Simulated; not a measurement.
# How the lattice of BaWO₄ takes up heat

BaWO₄, tetragonal, space group I4₁/a (No. 88), a = 5.606 Å and c = 12.551 Å. The phonons behind the curve were computed with PBEsol by density-functional perturbation theory on 2 × 2 × 2 wavevectors (a plane-wave cutoff of 420 eV and 8 × 8 × 8 k-points), at the computed lattice constants.

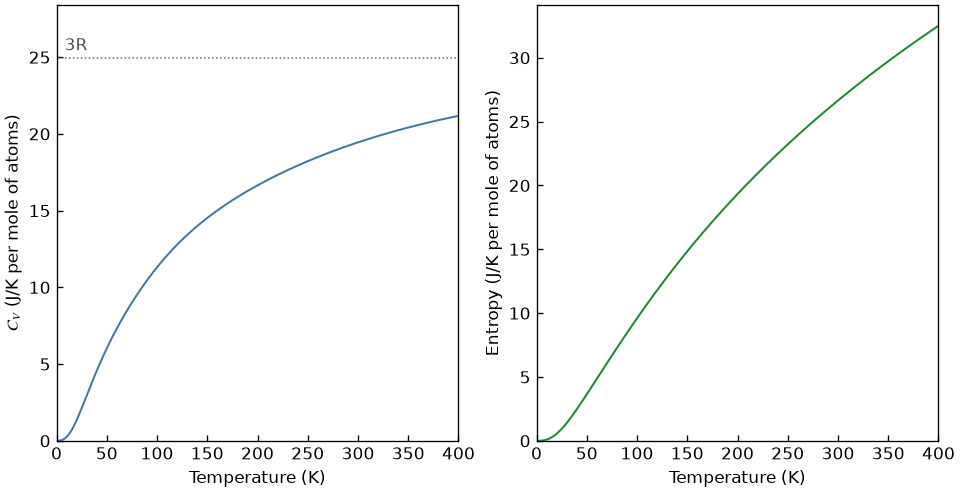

At 300 K the heat capacity is 19.5 J/K per mole of atoms, 78 % of the classical 3R = 24.9. It passes half of the classical value at 115 K. The highest phonon frequency is 923 cm⁻¹, which corresponds to 1329 K: far below that temperature the stiffest modes are hardly excited. The vibrational entropy at 300 K is 26.5 J/K per mole of atoms. The calculation is harmonic and at constant volume, so a measured heat capacity at constant pressure lies somewhat higher at high temperature.

Run time: 24 s on 1 × NVIDIA GB200 with 16 threads of Arm Neoverse V2, shared host (DFPT phonons, PBEsol, BaWO4, 12 atoms, k-mesh 8×8×8, cutoff 420 eV, q-mesh 2×2×2).
